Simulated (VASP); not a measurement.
# Which native defect does ZrSi2 form most easily?, part 2 of 7

Aim: formation energies of the vacancies and antisites of ZrSi2, in the two limits of its composition. The start is a cell from a database of measured crystal structures.

VASP 6.6.1, plane waves and PAW; the level of theory is named at each step.

So far. Step 2 (The host at zero pressure): The run ended after 7 ionic steps, 0.026 eV below its first step, once forces and stress met EDIFFG = -0.02.

The database entry behind the starting cell differs from later determinations by our own check (a about 0.3 % long), so it need not match the best structure at ambient conditions.

## Step 3: The supercell without the defect

Level of this step: PBEsol; plane waves and PAW (Zr_sv, Si) (VASP).

System of this step: ZrSi2. The structure is orthorhombic, space group Cmcm (No. 63). The conventional cell has a = 3.697 Å, b = 14.561 Å, c = 3.640 Å, α = 90.00°, β = 90.00°, γ = 90.00°. Zr has 10 Si at 2.70 to 2.96 Å nearest. Nearest to Si lie 4 Si at 2.59 Å and 4 Zr at 2.80 Å. Si has 2 Si at 2.40 Å and 6 Zr at 2.70 to 2.96 Å nearest. Farther neighbours are not listed.

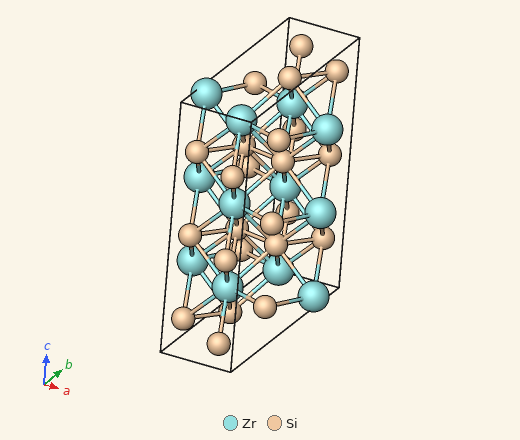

The cell of this step (zirconium light teal, silicon light orange).

The same cell, mesh and cutoff without the defect give the energy to subtract and, in a gapped host, the band edges to count from, so that most errors cancel.

Contents of INCAR:

```
SYSTEM = ZrSi2
PREC = Normal
ENCUT = 300
EDIFF = 1E-05
NELM = 120
ISMEAR = 1
SIGMA = 0.2
LREAL = Auto
ALGO = Fast
GGA = PS
NBANDS = 152
LASPH = .TRUE.
LORBIT = 11
LWAVE = .FALSE.
LCHARG = .FALSE.
KPAR = 4
NCORE = 2
```

Contents of POSCAR:

```
ZrSi2
1.0
    1.8482879601      7.2805374917      3.6397179710
    1.8482879601     -7.2805374917      3.6397179710
   11.0897277606      0.0000000000      0.0000000000
Zr Si
12 24
Direct
    0.5202445897      0.7297554103      0.1250000000
    0.5202445897      0.7297554103      0.4583333333
    0.0202445897      0.2297554103      0.2916666667
    0.5202445897      0.7297554103      0.7916666667
    0.0202445897      0.2297554103      0.6250000000
    0.0202445897      0.2297554103      0.9583333333
    0.9797554103      0.7702445897      0.0416666667
    0.9797554103      0.7702445897      0.3750000000
    0.4797554103      0.2702445897      0.2083333333
    0.9797554103      0.7702445897      0.7083333333
    0.4797554103      0.2702445897      0.5416666667
    0.4797554103      0.2702445897      0.8750000000
    0.8754521444      0.3745478556      0.1250000000
    0.8754521444      0.3745478556      0.4583333333
    0.3754521444      0.8745478556      0.2916666667
    0.8754521444      0.3745478556      0.7916666667
    0.3754521444      0.8745478556      0.6250000000
    0.3754521444      0.8745478556      0.9583333333
    0.6245478556      0.1254521444      0.0416666667
    0.6245478556      0.1254521444      0.3750000000
    0.1245478556      0.6254521444      0.2083333333
    0.6245478556      0.1254521444      0.7083333333
    0.1245478556      0.6254521444      0.5416666667
    0.1245478556      0.6254521444      0.8750000000
    0.1787955610      0.0712044390      0.1250000000
    0.1787955610      0.0712044390      0.4583333333
    0.6787955610      0.5712044390      0.2916666667
    0.1787955610      0.0712044390      0.7916666667
    0.6787955610      0.5712044390      0.6250000000
    0.6787955610      0.5712044390      0.9583333333
    0.3212044390      0.4287955610      0.0416666667
    0.3212044390      0.4287955610      0.3750000000
    0.8212044390      0.9287955610      0.2083333333
    0.3212044390      0.4287955610      0.7083333333
    0.8212044390      0.9287955610      0.5416666667
    0.8212044390      0.9287955610      0.8750000000
```

Contents of KPOINTS:

```
Automatic mesh
0
Gamma
4 4 3
0 0 0
```

PAW data sets: Zr_sv and Si (PBE family, release 64).

Run with:

```bash
> mpirun -np 8 vasp_std
```

What it wrote:

```text
[banner, memory and clock lines left out]
running    8 mpi-ranks, on    1 nodes
 distrk:  each k-point on    2 cores,    4 groups
 distr:  one band on    2 cores,    1 groups

 POSCAR found type information on POSCAR ZrSi
 POSCAR found :  2 types and      36 ions
 [... a notice as in an earlier step ...]

 LDA part: xc-table for (Slater+PW92), standard interpolation
 POSCAR, INCAR and KPOINTS ok, starting setup
 FFT: planning ... GRIDC
 FFT: planning ... GRID_SOFT
 FFT: planning ... GRID
 WAVECAR not read
 entering main loop
       N       E                     dE             d eps       ncg     rms          rms(c)
DAV:   1     0.131910124670E+04    0.13191E+04   -0.84201E+04  5264   0.984E+02
DAV:   2    -0.138081067483E+03   -0.14572E+04   -0.13974E+04  5976   0.306E+02
DAV:   3    -0.269020343195E+03   -0.13094E+03   -0.12895E+03  7368   0.723E+01
DAV:   4    -0.282802891100E+03   -0.13783E+02   -0.13732E+02  7936   0.197E+01
DAV:   5    -0.283661988524E+03   -0.85910E+00   -0.85879E+00  7088   0.437E+00    0.628E+01
RMM:   6    -0.274235934496E+03    0.94261E+01   -0.26022E+01  6815   0.999E+00    0.283E+01
RMM:   7    -0.274577728309E+03   -0.34179E+00   -0.19519E+01  7270   0.670E+00    0.418E+00
RMM:   8    -0.274107504051E+03    0.47022E+00   -0.33956E+00  6187   0.448E+00    0.393E+00
RMM:   9    -0.274119399123E+03   -0.11895E-01   -0.59592E-01  8116   0.150E+00    0.975E-01
RMM:  10    -0.274137678723E+03   -0.18280E-01   -0.18914E-01  9355   0.598E-01    0.989E-01
RMM:  11    -0.274149721250E+03   -0.12043E-01   -0.80018E-02  9002   0.433E-01    0.140E+00
RMM:  12    -0.274142113432E+03    0.76078E-02   -0.25052E-02  7783   0.471E-01    0.785E-01
RMM:  13    -0.274141460930E+03    0.65250E-03   -0.20959E-02  8283   0.266E-01    0.252E-01
RMM:  14    -0.274142014435E+03   -0.55350E-03   -0.56257E-03  9626   0.128E-01    0.234E-01
RMM:  15    -0.274142203839E+03   -0.18940E-03   -0.18524E-03  9978   0.661E-02    0.193E-01
WARNING in EDDRMM: call to ZHEGV failed, returncode =   8  4    110
RMM:  16    -0.274142282394E+03   -0.78555E-04   -0.89302E-04  9200   0.478E-02    0.226E-01
RMM:  17    -0.274142345523E+03   -0.63130E-04   -0.50624E-04  8958   0.414E-02    0.137E-01
RMM:  18    -0.274142337278E+03    0.82452E-05   -0.23507E-04  8668   0.308E-02    0.764E-02
WARNING in EDDRMM: call to ZHEGV failed, returncode =   6  3     52
RMM:  19    -0.274142330900E+03    0.63786E-05   -0.17367E-04  8421   0.264E-02    0.204E-02
WARNING in EDDRMM: call to ZHEGV failed, returncode =   8  4     24
WARNING in EDDRMM: call to ZHEGV failed, returncode =   6  3     38
RMM:  20    -0.274142334756E+03   -0.38566E-05   -0.78770E-05  6139   0.160E-02
   1 F= -.27414233E+03 E0= -.27414128E+03  d E =-.317641E-02
```

Run time: 52 s. Hardware: 8 MPI ranks of AMD EPYC 9R45, shared host; peak memory 2.5 GiB; 6.8 min of CPU time.

From OUTCAR (step 3):

```text
  LATTYP: Found a base centered monoclinic cell.
 ALAT       =     8.1642428410
 B/A-ratio  =     1.7835181127
 C/A-ratio  =     1.2708340640
 COS(beta)  =    -0.3029355230

 Subroutine GETGRP returns: Found  4 space group operations
 (whereof  2 operations were pure point group operations)

The static configuration has the point symmetry S_2 .
 The point group associated with its full space group is C_2h.

 Found     17 irreducible k-points:

   k-points           NKPTS =     17   k-points in BZ     NKDIM =     17   number of bands    NBANDS=    152

   dimension x,y,z NGX =    36 NGY =   36 NGZ =   48
   dimension x,y,z NGXF=    72 NGYF=   72 NGZF=   96

   ENCUT  =  300.0 eV  22.05 Ry    4.70 a.u.  11.79 11.79 15.66*2*pi/ulx,y,z

   NELECT =     240.0000    total number of electrons

 E-fermi :  10.2757

 k-point     1 :       0.0000    0.0000    0.0000
  band No.  band energies     occupation
    ...
    118       9.2700      2.00000
    119       9.2700      2.00000
    120      10.2643      1.09616
    121      10.3264      0.58607
    122      10.3264      0.58607
    123      11.0773     -0.00000
    124      11.0773     -0.00000
    125      11.3319     -0.00000
    126      11.6471     -0.00000
    127      11.6592     -0.00000
    ...

 k-point     2 :       0.2500    0.0000    0.0000
  band No.  band energies     occupation
    ...
    115       8.8135      2.00000
    116       8.8927      2.00000
    117       8.9561      2.00000
    118       9.3811      2.00000
    119       9.6211      2.00004
    120      10.3388      0.49445
    121      10.4744     -0.04891
    122      10.6755     -0.01604
    123      10.7144     -0.00814
    124      10.7992     -0.00135
    ...

  Total       -4.8499626      0.0880473      3.1752911      0.0000000      0.0000000     -0.1379114
  in kB      -13.2210795      0.2400183      8.6558968      0.0000000      0.0000000     -0.3759488
  external PRESSURE =      -1.4417215 kB  Pullay stress =       0.0000000 kB

  energy-cutoff  :      300.00
  volume of cell :      587.74
      direct lattice vectors                 reciprocal lattice vectors
     1.848287960  7.280537492  3.639717971     0.000000000  0.068676248  0.137373281
     1.848287960 -7.280537492  3.639717971     0.000000000 -0.068676248  0.137373281
    11.089727761  0.000000000  0.000000000     0.090173539  0.000000000 -0.045791094

 POSITION                                       TOTAL-FORCE (eV/Angst)
 -----------------------------------------------------------------------------------
      3.69658     -1.52535      4.54965         0.000000      0.008047      0.000000
      7.39315     -1.52535      4.54965        -0.000000      0.008047      0.000000
      3.69658     -1.52535      0.90993         0.000000      0.008047      0.000000
     11.08973     -1.52535      4.54965         0.000000      0.008047      0.000000
      7.39315     -1.52535      0.90993         0.000000      0.008047      0.000000
     11.08973     -1.52535      0.90993         0.000000      0.008047      0.000000
      3.69658      1.52535      6.36951         0.000000     -0.008047      0.000000
      7.39315      1.52535      6.36951         0.000000     -0.008047      0.000000
      3.69658      1.52535      2.72979         0.000000     -0.008047      0.000000
     11.08973      1.52535      6.36951         0.000000     -0.008047      0.000000
      7.39315      1.52535      2.72979        -0.000000     -0.008047      0.000000
     11.08973      1.52535      2.72979        -0.000000     -0.008047      0.000000
      3.69658      3.64685      4.54965         0.000000      0.003092      0.000000
      7.39315      3.64685      4.54965         0.000000      0.003092      0.000000
      5.54486     -3.63369      4.54965         0.000000      0.003092      0.000000
     11.08973      3.64685      4.54965         0.000000      0.003092      0.000000
      9.24144     -3.63369      4.54965         0.000000      0.003092      0.000000
     12.93802     -3.63369      4.54965         0.000000      0.003092      0.000000
      1.84829      3.63369      2.72979         0.000000     -0.003092      0.000000
      5.54486      3.63369      2.72979         0.000000     -0.003092      0.000000
      3.69658     -3.64685      2.72979         0.000000     -0.003092      0.000000
      9.24144      3.63369      2.72979         0.000000     -0.003092      0.000000
      7.39315     -3.64685      2.72979         0.000000     -0.003092      0.000000
     11.08973     -3.64685      2.72979         0.000000     -0.003092      0.000000
      1.84829      0.78332      0.90993        -0.000000      0.065159      0.000000
      5.54486      0.78332      0.90993        -0.000000      0.065159      0.000000
      5.54486      0.78332      4.54965        -0.000000      0.065159      0.000000
      9.24144      0.78332      0.90993        -0.000000      0.065159      0.000000
      9.24144      0.78332      4.54965        -0.000000      0.065159      0.000000
     12.93802      0.78332      4.54965        -0.000000      0.065159      0.000000
      1.84829     -0.78332      2.72979         0.000000     -0.065159      0.000000
      5.54486     -0.78332      2.72979        -0.000000     -0.065159      0.000000
      5.54486     -0.78332      6.36951         0.000000     -0.065159      0.000000
      9.24144     -0.78332      2.72979         0.000000     -0.065159      0.000000
      9.24144     -0.78332      6.36951         0.000000     -0.065159      0.000000
     12.93802     -0.78332      6.36951         0.000000     -0.065159      0.000000
 -----------------------------------------------------------------------------------
    total drift:                               -0.000012     -0.000002     -0.000000

  FREE ENERGIE OF THE ION-ELECTRON SYSTEM (eV)
  ---------------------------------------------------
  free  energy   TOTEN  =      -274.1423347563 eV

  energy  without entropy=     -274.1391583479  energy(sigma->0) =     -274.14127595

 total charge
# of ion       s       p       d       tot
------------------------------------------
    1        2.153   5.982   1.833   9.968
    2        2.153   5.982   1.833   9.968
    3        2.153   5.982   1.833   9.968
    4        2.153   5.982   1.833   9.968
    5        2.153   5.982   1.833   9.968
    6        2.153   5.982   1.833   9.968
    7        2.153   5.982   1.833   9.968
    8        2.153   5.982   1.833   9.968
    9        2.153   5.982   1.833   9.968
   10        2.153   5.982   1.833   9.968
   11        2.153   5.982   1.833   9.968
   12        2.153   5.982   1.833   9.968
   13        0.757   0.867   0.000   1.624
   14        0.757   0.867   0.000   1.624
   15        0.757   0.867   0.000   1.624
   16        0.757   0.867   0.000   1.624
   17        0.757   0.867   0.000   1.624
   18        0.757   0.867   0.000   1.624
   19        0.757   0.867   0.000   1.624
   20        0.757   0.867   0.000   1.624
   21        0.757   0.867   0.000   1.624
   22        0.757   0.867   0.000   1.624
   23        0.757   0.867   0.000   1.624
   24        0.757   0.867   0.000   1.624
   25        0.776   0.930   0.000   1.706
   26        0.776   0.930   0.000   1.706
   27        0.776   0.930   0.000   1.706
   28        0.776   0.930   0.000   1.706
   29        0.776   0.930   0.000   1.706
   30        0.776   0.930   0.000   1.706
   31        0.776   0.930   0.000   1.706
   32        0.776   0.930   0.000   1.706
   33        0.776   0.930   0.000   1.706
   34        0.776   0.930   0.000   1.706
   35        0.776   0.930   0.000   1.706
   36        0.776   0.930   0.000   1.706
--------------------------------------------------
tot         44.227  93.360  21.993 159.580

[... 7 further parts left out ...]
```

Numbers from this step:

| Property | Result |
| --- | --- |
| electronic cycles | 20 |
| electrons | 240 |
| free energy (TOTEN) | -274.1423 eV |
| energy at zero smearing | -274.1413 eV |
| Fermi energy | 10.28 eV |

Force (size) by element, in eV/Å:

| element | atoms | mean | spread (r.m.s.) | least | largest |
| --- | --- | --- | --- | --- | --- |
| Zr | 12 | 0.0080 | 0.0000 | 0.0080 | 0.0080 |
| Si | 24 | 0.0341 | 0.0310 | 0.0031 | 0.0652 |

The atoms with the largest values:

| atom | x, y, z (Å) | force (eV/Å) |
| --- | --- | --- |
| Si25 | 1.85, 0.78, 0.91 | 0.0000, 0.0652, 0.0000 |
| Si26 | 5.54, 0.78, 0.91 | 0.0000, 0.0652, 0.0000 |
| Si27 | 5.54, 0.78, 4.55 | 0.0000, 0.0652, 0.0000 |
| Si28 | 9.24, 0.78, 0.91 | 0.0000, 0.0652, 0.0000 |
| Si29 | 9.24, 0.78, 4.55 | 0.0000, 0.0652, 0.0000 |
| Si30 | 12.94, 0.78, 4.55 | 0.0000, 0.0652, 0.0000 |
| Si31 | 1.85, -0.78, 2.73 | 0.0000, -0.0652, 0.0000 |
| Si32 | 5.54, -0.78, 2.73 | 0.0000, -0.0652, 0.0000 |

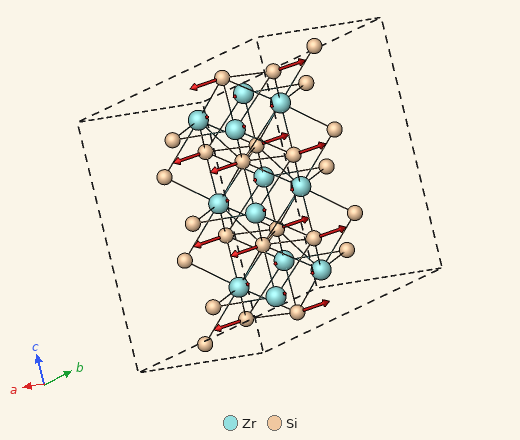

Force as arrows, the longest 0.0652 eV/Å.

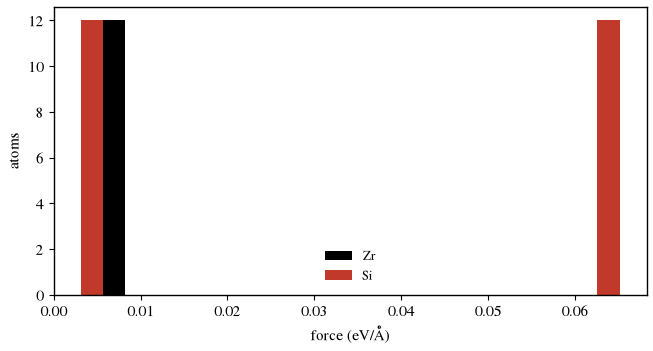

Force as a stacked histogram.

The host is treated as a metal, as its relaxation found a gap under 0.3 eV or none, and only the neutral defect is run.

(Continued in part 3 of 7.)

[Lines on the potential files, build, host, timing and source positions are cut from VASP's logs without a mark.]

[Logs are printed without paths, hosts, clocks, repeated set-up lines and the standing remarks that a program may print on its own settings, such as how far it seeks lower states.]

[Hosts, paths, dates, database ids (printed as entryN), source tags and the programs' standing remarks are cut or masked in the printed files.]

[Runs that stopped without an error message from VASP are left out.]

[In band tables of VASP the shares of atoms and orbitals are scaled to a sum of 1 inside the atoms' spheres.]
